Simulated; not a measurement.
## The hydrogen interstitial H_i (antibonding, by N) in GaN (P6_3mc) at charge +1

Wanted: the geometry of H_i (antibonding, by N) at charge +1 in GaN (P6_3mc), and the states that it brings. We take a cell of 72 host atoms with 1 H put in.

Main program and level: unnamed code; plane-wave PAW DFT, PBE; relaxation and single points of a defect supercell at fixed charge in a uniform background.

### Step 1. The structure

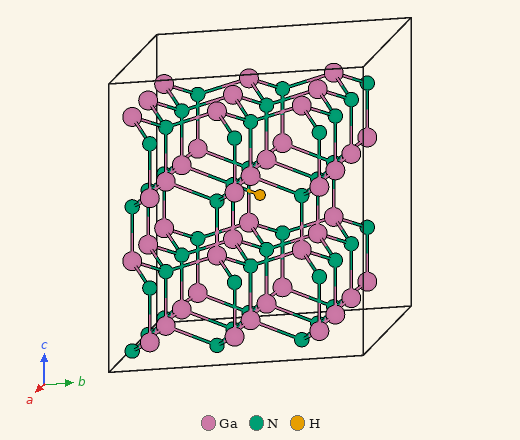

The cell as given, slightly off an axis (gallium pink, nitrogen teal, hydrogen orange). Some periodic images of atoms are drawn too.

The cell holds 73 atoms: 36 Ga, 36 N and 1 H. Its edges and angles: a = 9.656 Å, b = 9.656 Å, c = 10.487 Å, α = 90.0°, β = 90.0°, γ = 120.0°. It derives from GaN (space group P6_3mc). Nearest the centre at fractional (0.614, 0.562, 0.405): H73 at 0.00 Å, N35 at 1.04 Å, Ga58 at 1.89 Å, Ga34 at 1.89 Å, Ga33 at 1.91 Å, N67 at 2.44 Å, N43 at 2.44 Å, N60 at 2.79 Å. The cell carries charge +1.

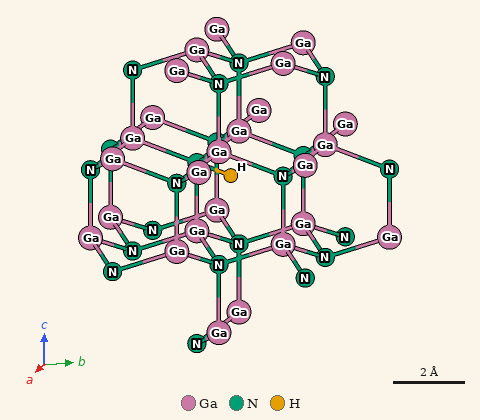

The atoms within 5 Å of the centre.

Structure file:

```xyz
73
Lattice="9.6559 0.0000 0.0000 -4.8279 8.3622 0.0000 0.0000 0.0000 10.4871" Properties=species:S:1:pos:R:3 pbc="T T T"
Ga    1.6093    0.9291    2.6172
Ga    0.0000    1.8583    5.2390
N     1.6093    0.9291    4.5926
N     0.0000    1.8583    1.9709
Ga    1.6093    0.9291    7.8608
Ga    0.0000    1.8583   10.4825
N     1.6093    0.9291    9.8362
N     0.0000    1.8583    7.2144
Ga    0.0000    3.7165    2.6172
Ga   -1.6093    4.6457    5.2390
N     0.0000    3.7165    4.5926
N    -1.6093    4.6457    1.9709
Ga    0.0000    3.7165    7.8608
Ga   -1.6093    4.6457   10.4825
N     0.0000    3.7165    9.8362
N    -1.6093    4.6457    7.2144
Ga   -1.6093    6.5040    2.6172
Ga   -3.2186    7.4331    5.2390
N    -1.6093    6.5040    4.5926
N    -3.2186    7.4331    1.9709
Ga   -1.6093    6.5040    7.8608
Ga   -3.2186    7.4331   10.4825
N    -1.6093    6.5040    9.8362
N    -3.2186    7.4331    7.2144
Ga    4.8279    0.9291    2.6172
Ga    3.2186    1.8583    5.2390
N     4.8279    0.9291    4.5926
N     3.2186    1.8583    1.9709
Ga    4.8279    0.9291    7.8608
Ga    3.2186    1.8583   10.4825
N     4.8279    0.9291    9.8362
N     3.2186    1.8583    7.2144
Ga    3.2186    3.7165    2.6172
Ga    1.6093    4.6457    5.2390
N     3.2186    3.7165    4.5926
N     1.6093    4.6457    1.9709
Ga    3.2186    3.7165    7.8608
Ga    1.6093    4.6457   10.4825
N     3.2186    3.7165    9.8362
N     1.6093    4.6457    7.2144
Ga    1.6093    6.5040    2.6172
Ga    0.0000    7.4331    5.2390
N     1.6093    6.5040    4.5926
N     0.0000    7.4331    1.9709
Ga    1.6093    6.5040    7.8608
Ga    0.0000    7.4331   10.4825
N     1.6093    6.5040    9.8362
N     0.0000    7.4331    7.2144
Ga    8.0466    0.9291    2.6172
Ga    6.4372    1.8583    5.2390
N     8.0466    0.9291    4.5926
N     6.4372    1.8583    1.9709
Ga    8.0466    0.9291    7.8608
Ga    6.4372    1.8583   10.4825
N     8.0466    0.9291    9.8362
N     6.4372    1.8583    7.2144
Ga    6.4372    3.7165    2.6172
Ga    4.8279    4.6457    5.2390
N     6.4372    3.7165    4.5926
N     4.8279    4.6457    1.9709
Ga    6.4372    3.7165    7.8608
Ga    4.8279    4.6457   10.4825
N     6.4372    3.7165    9.8362
N     4.8279    4.6457    7.2144
Ga    4.8279    6.5040    2.6172
Ga    3.2186    7.4331    5.2390
N     4.8279    6.5040    4.5926
N     3.2186    7.4331    1.9709
Ga    4.8279    6.5040    7.8608
Ga    3.2186    7.4331   10.4825
N     4.8279    6.5040    9.8362
N     3.2186    7.4331    7.2144
H     3.2186    4.6986    4.2516
```

The host's dielectric constants go in as inputs: (5.83, 5.83, 6.02) for the electrons alone, (10.10, 10.10, 11.19) with the ions, computed on the host (DFPT, PBEsol, on the r2SCAN cell), and a cell off the functional's own equilibrium shifts the ionic part.

The cell's shortest repeat is 9.7 Å.

### Step 2. Relaxing the atoms, PBE

Each atom starts 0.05 Å or so off its site in a random direction: a symmetric start keeps its symmetry, and would miss off-centre moves and Jahn–Teller distortions. Forces are taken at the zone centre alone. The cell holds 1 electron fewer than the neutral one, with a uniform background that keeps it neutral on the whole.

qp1.relax_smeared/input.yaml

```yaml
crystal:
  lattice:
    - [3.21862135, 0.0, 0.0]
    - [-1.60931067, 2.78740785, 0.0]
    - [0.0, 0.0, 5.243534]
  atoms:
    - { symbol: Ga, position: [0.66666667, 0.33333333, 0.49913687] }
    - { symbol: Ga, position: [0.33333333, 0.66666667, 0.99913687] }
    - { symbol: "N", position: [0.66666667, 0.33333333, 0.87586313] }
    - { symbol: "N", position: [0.33333333, 0.66666667, 0.37586313] }
  supercell: [3, 3, 2]
  defects:
    - { interstitial: { symbol: H, position: [0.614274, 0.561881, 0.405413] } }
total_charge: 1
basis:
  ecutwfc: 420
  xc_grid: 2
hamiltonian:
  xc: pbe
  pseudopotentials: { kind: paw, paw: { folder: soft_1 } }
kpoints:
  mp_grid: { grid: [1, 1, 1] }
scf:
  occupations: { method: fermi_dirac, width: 0.01 }
  max_iter: 80
output:
  forces: true
  charged_corrections: { epsilon: [5.83, 5.83, 6.02], static_epsilon: [10.1, 10.1, 11.19] }
relax:
  f_tol: 0.01
  max_steps: 80
  random_displacement: { amplitude: 0.05, seed: 4129 }
checkpoint:
  write: "../qp1.relax_smeared.run"
  compress: false
  write_wavefunctions: true
  write_every: 100000
```

On the command line:

```console
$ dft run input.yaml --threads 4 --pin off --max-ram 11304MiB --backend cpu --events-out ev --progress --plain --runs-dir out
```

Numbers of over 12 decimals in the logs are rounded to 6 here.

Output:

```text
[... repeated set-up lines and file paths are left out, and long positions are rounded to six places ...]
Engine: dft, aarch64-unknown-linux-gnu
Pseudopotentials: kind: paw
Pseudopotential: Ga, paw, valence charge 13, recommended cutoff 420 eV (normal), soft_1/Ga.paw
Pseudopotential: N, paw, valence charge 5, recommended cutoff 420 eV (normal), soft_1/N.paw
Pseudopotential: H, paw, valence charge 1, recommended cutoff 420 eV (normal), soft_1/H.paw
Functional definition: PBE
  parameter kappa = 0.804
  parameter beta = 0.066725
  exchange = pbe_x(kappa = kappa, mu = beta*pi^2/3)
  correlation = pbe_c(beta = beta)
Crystal: 73 atoms, lattice volume = 846.773 Å³
Basis set: ecut = 420 eV, 16529 PW (Γ), exchange–correlation on 144×144×144 points (8 copies of the dense FFT grid, shifted against one another)
Bands: 397, of which v1, the nominal top of the filled ones, is band 324 counted from 1 (323 counted from 0)
Symmetry: 1 space group operations
k-points: 1
Non-local potential: Ga, projectors of the file, l = 0: 2, l = 1: 2, l = 2: 3, l = 3: 1
Non-local potential: N, projectors of the file, l = 0: 2, l = 1: 2, l = 2: 1
Non-local potential: H, projectors of the file, l = 0: 2, l = 1: 1
PAW form: soft (Blöchl's): semilocal exchange-correlation on the pseudo side does not see the compensation charge
PAW one-centre angular grid: Ga, 590 points (default); XC on 64 Gauss nodes
PAW one-centre angular grid: N, 110 points (default); XC on 64 Gauss nodes
PAW one-centre angular grid: H, 110 points (default); XC on 64 Gauss nodes
Initial density: superposition of atomic densities (chi_scale 0.1, normalization cell, long waves kept (reshape's long-wave potential 0.05 eV rms))
Initial wavefunctions: pseudopotential atomic-orbital guess
Functional: x = pbe(κ = 0.804, μ = 0.219515), c = pbe(β = 0.066725)
SCF iter   1: F=—  HF=-150090.328178 eV  |F-HF|=—  |Δ(HF+E_count)|=         —  Δρ=1.17e-1  dr2=9.93e1  ethr=3.10e-3  ⟨swp⟩=4.0  Hψ=1224  notcnv=0  defer=3
preconditioner: auto → Resta (q_TF=auto, 2.609 Å⁻¹)  ε∞=4.8  [insulator: Δε(μ)=2.420 eV  Ē_g=16.739 eV  σ=0.010 eV  W_gap=1.00  n_scr=242 (ndim 8)  ℏωp=32.5 eV  f_vac=0.000  D(μ)=0.00/eV (n_scr^D=0)  ε∞_Penn≈4.8]
SCF iter   2: F=—  HF=-150064.749298 eV  |F-HF|=—  |Δ(HF+E_count)|=    2.56e1  Δρ=4.89e-2  dr2=1.13e1  ethr=3.10e-3  ⟨swp⟩=2.0  Hψ=787  notcnv=0  defer=67
SCF iter   3: F=—  HF=-150062.490887 eV  |F-HF|=—  |Δ(HF+E_count)|=    2.26e0  Δρ=1.95e-2  dr2=2.13e0  ethr=1.74e-3  ⟨swp⟩=2.0  Hψ=461  notcnv=0  defer=69
SCF iter   4: F=—  HF=-150062.249564 eV  |F-HF|=—  |Δ(HF+E_count)|=   2.41e-1  Δρ=2.97e-3  dr2=9.48e-2  ethr=3.29e-4  ⟨swp⟩=4.0  Hψ=657  notcnv=0  defer=69
SCF iter   5: F=—  HF=-150062.318133 eV  |F-HF|=—  |Δ(HF+E_count)|=   6.86e-2  Δρ=3.05e-3  dr2=3.75e-2  ethr=1.46e-5  ⟨swp⟩=3.0  Hψ=657  notcnv=0  defer=69
SCF iter   6: F=—  HF=-150062.302878 eV  |F-HF|=—  |Δ(HF+E_count)|=   1.53e-2  Δρ=3.67e-4  dr2=8.23e-4  ethr=5.79e-6  ⟨swp⟩=3.0  Hψ=658  notcnv=0  defer=69
SCF iter   7: F=—  HF=-150062.305312 eV  |F-HF|=—  |Δ(HF+E_count)|=   2.43e-3  Δρ=1.17e-4  dr2=9.74e-5  ethr=1.27e-7  ⟨swp⟩=2.0  Hψ=725  notcnv=0  defer=69
SCF iter   8: F=—  HF=-150062.305528 eV  |F-HF|=—  |Δ(HF+E_count)|=   2.16e-4  Δρ=3.49e-5  dr2=9.00e-6  ethr=1.50e-8  ⟨swp⟩=2.0  Hψ=650  notcnv=0  defer=69
SCF iter   9: F=—  HF=-150062.305542 eV  |F-HF|=—  |Δ(HF+E_count)|=   1.41e-5  Δρ=2.12e-5  dr2=2.14e-6  ethr=3.86e-10  ⟨swp⟩=5.0  Hψ=1502  notcnv=0
SCF iter  10: F=-150062.305540 eV  HF=-150062.305540 eV  |F-HF|=1.26e-7  |Δ(HF+E_count)|=   2.43e-6  Δρ=5.84e-6  dr2=2.31e-7  ethr=3.30e-10  ⟨swp⟩=4.0  Hψ=1372  notcnv=0
SCF 1 converged in 10 iterations: F = -150062.305540 eV  dr2 = 2.31e-7
  greatest PAW one-centre occupation: 0.996 electrons in one spin orbital (limit 2), on the Ga atom at site 57 (counted from 0), in its partial waves of l = 2
relax step   1: F+E_penalty+E_count = -150062.30553982 eV  Δ(F+E_penalty+E_count) = +0.000e0 eV  max|allowed force component| = 3.894e0 eV/Å  Δτ_max = 0.0000 Å  (10 SCF iters, dr2 threshold 2.50e-6 eV, accepted)
[... the SCF cycles and remarks between the steps are left out from here to the last step ...]
relax step   2: F+E_penalty+E_count = -150064.52784748 eV  Δ(F+E_penalty+E_count) = -2.222e0 eV  max|allowed force component| = 1.249e0 eV/Å  Δτ_max = 0.1556 Å  (7 SCF iters, dr2 threshold 1.00e-4 eV, accepted)
relax step   3: F+E_penalty+E_count = -150064.47284810 eV  Δ(F+E_penalty+E_count) = +5.500e-2 eV  max|allowed force component| = 8.902e0 eV/Å  Δτ_max = 0.1040 Å  (6 SCF iters, dr2 threshold 9.76e-5 eV, rejected (line search))
relax step   4: F+E_penalty+E_count = -150065.02046096 eV  Δ(F+E_penalty+E_count) = -4.926e-1 eV  max|allowed force component| = 3.328e-1 eV/Å  Δτ_max = 0.0506 Å  (9 SCF iters, accepted)
relax step   5: F+E_penalty+E_count = -150065.10486233 eV  Δ(F+E_penalty+E_count) = -8.440e-2 eV  max|allowed force component| = 7.621e-2 eV/Å  Δτ_max = 0.0738 Å  (6 SCF iters, dr2 threshold 7.86e-6 eV, accepted)
relax step   6: F+E_penalty+E_count = -150065.10779169 eV  Δ(F+E_penalty+E_count) = -2.929e-3 eV  max|allowed force component| = 5.925e-2 eV/Å  Δτ_max = 0.0448 Å  (7 SCF iters, dr2 threshold 3.63e-7 eV, accepted)
relax step   7: F+E_penalty+E_count = -150065.10912605 eV  Δ(F+E_penalty+E_count) = -1.334e-3 eV  max|allowed force component| = 1.833e-2 eV/Å  Δτ_max = 0.0116 Å  (6 SCF iters, dr2 threshold 2.19e-7 eV, accepted)
SCF iter   1: F=—  HF=-150065.109469 eV  |F-HF|=—  |Δ(HF+E_count)|=         —  Δρ=6.53e-4  dr2=1.69e-3  ethr=2.91e-6  ⟨swp⟩=5.0  Hψ=1106  notcnv=0  defer=53
SCF iter   2: F=—  HF=-150065.109109 eV  |F-HF|=—  |Δ(HF+E_count)|=   3.61e-4  Δρ=3.23e-4  dr2=4.20e-4  ethr=2.61e-7  ⟨swp⟩=2.0  Hψ=786  notcnv=0  defer=54
SCF iter   3: F=—  HF=-150065.109052 eV  |F-HF|=—  |Δ(HF+E_count)|=   5.68e-5  Δρ=4.21e-5  dr2=1.34e-5  ethr=6.49e-8  ⟨swp⟩=3.0  Hψ=659  notcnv=0  defer=54
SCF iter   4: F=—  HF=-150065.109408 eV  |F-HF|=—  |Δ(HF+E_count)|=   3.56e-4  Δρ=2.40e-5  dr2=5.18e-6  ethr=2.06e-9  ⟨swp⟩=2.0  Hψ=653  notcnv=0  defer=54
SCF iter   5: F=—  HF=-150065.109407 eV  |F-HF|=—  |Δ(HF+E_count)|=   9.88e-7  Δρ=3.94e-6  dr2=1.30e-7  ethr=7.99e-10  ⟨swp⟩=2.0  Hψ=653  notcnv=0  defer=54
SCF iter   6: F=-150065.109407 eV  HF=-150065.109407 eV  |F-HF|=6.88e-8  |Δ(HF+E_count)|=   7.64e-8  Δρ=2.80e-6  dr2=6.22e-8  ethr=1.54e-11  ⟨swp⟩=4.0  Hψ=1362  notcnv=0
SCF 8 converged in 6 iterations: F = -150065.109407 eV  dr2 = 6.22e-8
relax step   8: F+E_penalty+E_count = -150065.10940715 eV  Δ(F+E_penalty+E_count) = -2.811e-4 eV  max|allowed force component| = 7.118e-3 eV/Å  Δτ_max = 0.0107 Å  (6 SCF iters, accepted)
NSCF: frozen V_eff on 1 k-points
the band table was solved once a step of the walk had ended and its energy, with any forces and stress, was formed, with the checks that follow a solve (1362 applications of the Hamiltonian). They found nothing against the state; [...]
SCF converged after 6 iterations
Free energy (F): -150065.109407 eV
Harris-Foulkes:  -150065.109407 eV  (|F-HF|=6.88e-8)
Internal energy: -150065.109407 eV  (E = F + TS)
E sigma→0 (E₀):  -150065.109407 eV
Fermi energy:    10.177813 eV
--- Per-component energies (eV) ---
  E_band       = -414.619324
  E_kinetic    = 8656.075743
  E_local      = -51878.474060  (includes V_loc(G=0)·N_el)
  E_nonlocal   = -1966.953880
  E_hartree    = 32598.042064
  E_xc         = -4388.525362
  E_vxc        = -4694.482090  (∫ρ·V_xc dr)
  E_paw        = -76500.483432  (= ΣΔE_a)
  E_vpaw       = -15726.899334  (= ΣTr[D̂ρ^β])
  E_aug_tail   = 0.027676  (compensation charges beyond the density's cutoff)
  E_ewald      = -56584.818156
  E_smearing   = -0.000000  (= −TS)
  E_closure    = 0.000000  (closes the sum)
  E_deformation_potential = 17.533177  (in the stress; not in F)
  Σ components = -150065.109407   (vs F -150065.109407, Δ=0.00e0)
--- Forces (eV/Å), atoms counted from 1 ---
  atom   1  Ga     0.00046810    -0.00007053    -0.00033969
  atom   2  Ga    -0.00006904     0.00002579     0.00040412
  [... 30 atoms left out ...]
  atom  33  Ga     0.00043526    -0.00171124    -0.00438696
  atom  34  Ga     0.00492578    -0.00224210    -0.00711656
  atom  35  N      0.00006741    -0.00525513     0.00632570
  atom  36  N     -0.00121476     0.00070311    -0.00521068
  [... 6 atoms left out ...]
  atom  43  N     -0.00656064     0.00551468     0.00232452
  [... 14 atoms left out ...]
  atom  58  Ga    -0.00544468    -0.00180984    -0.00705180
  [... 1 atom left out ...]
  atom  60  N      0.00109897    -0.00002861    -0.00542337
  [... 5 atoms left out ...]
  atom  66  Ga    -0.00008896    -0.00043547    -0.00076804
  atom  67  N      0.00665512     0.00586101     0.00281381
  [... 5 atoms left out ...]
  atom  73  H      0.00038123     0.00022007     0.00543597
  max |Σ_I F_I| component: 1.01e-4 eV/Å
--- Charged-cell corrections in eV (Makov–Payne, q = +1.000 e, ε = [10.100, 10.100, 11.190]) ---
  F (periodic)     = -150065.109407  (uncorrected; the corrections below are reported, never added to it)
  E_corr1          = +0.207538  (monopole, q²α_M/2ε̄L, of the cell on which ε is isotropic)
  F Makov-Payne    = -150064.901869  (F + E_corr1; no measured alignment; for a localised charge, not one spread in a band: unchecked)
  no potential alignment in this run, which stands beside a crystal: run the host's input off dft write-host-input, and read the two finished runs by dft place-levels (neither reads a slab, a wire or a sheet, whose cell leaves a vacuum)
--- Band table (eV) ---
  k-point 0: bands = ["-7.1081", "-6.3559", "-5.9440", "-5.9306", [... 389 left out ...] "17.7028", "18.0738", "18.1149", "18.1496"]
--- Relaxed structure (8 steps of the walk, 7 accepted, 0 SCFs on fresh bases) ---
  F+E_penalty+E_count = -150065.10940715 eV   max|allowed force component| = 7.118e-3 eV/Å
  atoms:
    - { symbol: Ga, position: [0.220054, 0.109238, 0.247661] }
    - { symbol: Ga, position: [0.108431, 0.221053, 0.500264] }
    [... 30 atoms left out ...]
    - { symbol: Ga, position: [0.552210, 0.438442, 0.234821] }
    - { symbol: Ga, position: [0.432029, 0.557473, 0.506420] }
    - { symbol: N, position: [0.567493, 0.468983, 0.429183] }
    - { symbol: N, position: [0.442562, 0.553638, 0.186050] }
    [... 6 atoms left out ...]
    - { symbol: N, position: [0.553278, 0.776248, 0.438216] }
    [... 14 atoms left out ...]
    - { symbol: Ga, position: [0.791451, 0.557465, 0.506414] }
    [... 1 atom left out ...]
    - { symbol: N, position: [0.777063, 0.553646, 0.186053] }
    [... 5 atoms left out ...]
    - { symbol: Ga, position: [0.776969, 0.887925, 0.500897] }
    - { symbol: N, position: [0.888974, 0.776242, 0.438210] }
    [... 5 atoms left out ...]
    - { symbol: H, position: [0.626020, 0.586058, 0.398104] }
```

Elapsed: 61 s, on 4 threads of Arm Neoverse V2, shared host; peak memory 1.4 GiB.

Step by step:

| step | energy less that of the first step (eV) | largest force component (eV/Å) |
| --- | --- | --- |
| 1 | 0.0000 | 3.8944 |
| 2 | -2.2223 | 1.2494 |
| 3 | -2.1673 | 8.9016 |
| 4 | -2.7149 | 0.3328 |
| 5 | -2.7993 | 0.0762 |
| 6 | -2.8023 | 0.0592 |
| 7 | -2.8036 | 0.0183 |
| 8 | -2.8039 | 0.0071 |

Relaxation step 3 was tried and not accepted.

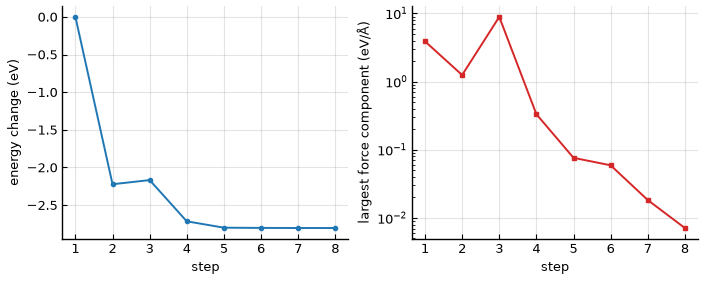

Energy and largest force along the relaxation.

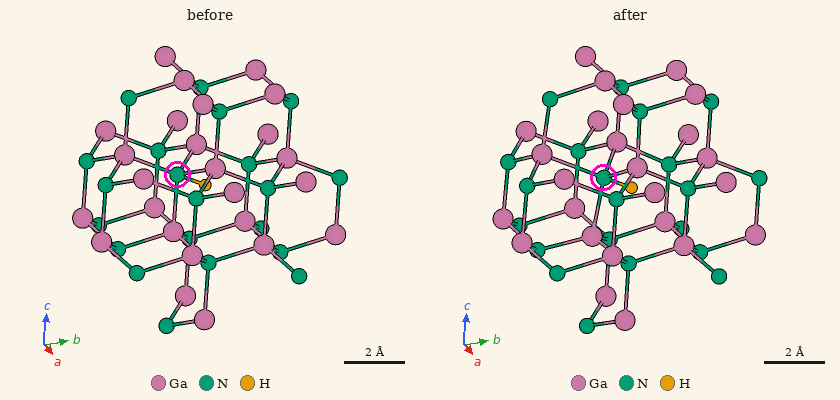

Before and after: the atoms that start within 5 Å of the centre. N35, which moves most, is ringed if it is among them.

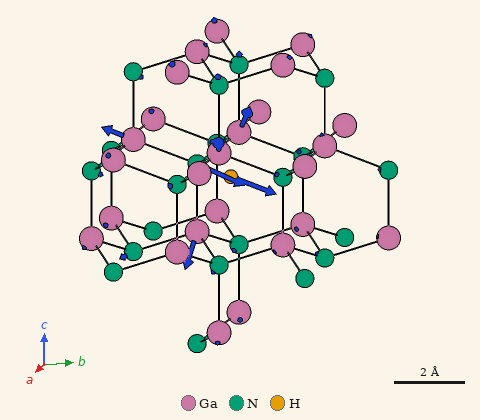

Displacements in the relaxation from the typed sites near the centre, exaggerated, the mean shift taken out; the longest in the cell stands for 0.23 Å.

The atoms that moved most (Å, from the sites as typed, ahead of the random displacement, the mean shift of all atoms taken out):

| atom | dx | dy | dz | length |
| --- | --- | --- | --- | --- |
| N35 | 0.000 | 0.209 | -0.088 | 0.226 |
| H73 | 0.000 | 0.206 | -0.072 | 0.218 |
| Ga33 | 0.000 | -0.047 | -0.150 | 0.158 |
| Ga58 | 0.126 | 0.019 | 0.076 | 0.148 |
| Ga34 | -0.126 | 0.019 | 0.076 | 0.148 |
| Ga26 | 0.000 | -0.117 | 0.042 | 0.124 |
| N28 | 0.000 | -0.038 | -0.022 | 0.044 |
| N64 | 0.014 | -0.001 | 0.031 | 0.034 |

The largest force component ends at 0.0071 eV/Å, within the tolerance of 0.01 eV/Å. The energy fell by 2.80 eV, counted from the randomly displaced start.

Neighbours of H73 at the end:

| atom | distance (Å) |
| --- | --- |
| N35 | 1.032 |
| Ga34 | 2.088 |
| Ga58 | 2.088 |
| Ga33 | 2.111 |
| N43 | 2.309 |
| N67 | 2.309 |
| Ga66 | 2.745 |
| Ga41 | 2.758 |
| Ga65 | 2.758 |
| N60 | 2.762 |
| N36 | 2.762 |

(Part 1 of 2 ends here.)

[Logs are printed without paths, hosts, clocks, repeated set-up lines and the standing remarks that a program may print on its own settings, such as how far it seeks lower states.]

[Hosts, paths, dates, database ids (printed as entryN), source tags and the programs' standing remarks are cut or masked in the printed files.]

[A defect's name tells the site on which it was built; relaxed atoms can leave that site.]

[For some hosts the program warned that the k-mesh of the response run may be too coarse for force constants and the static dielectric constant; such warnings are not shown here.]
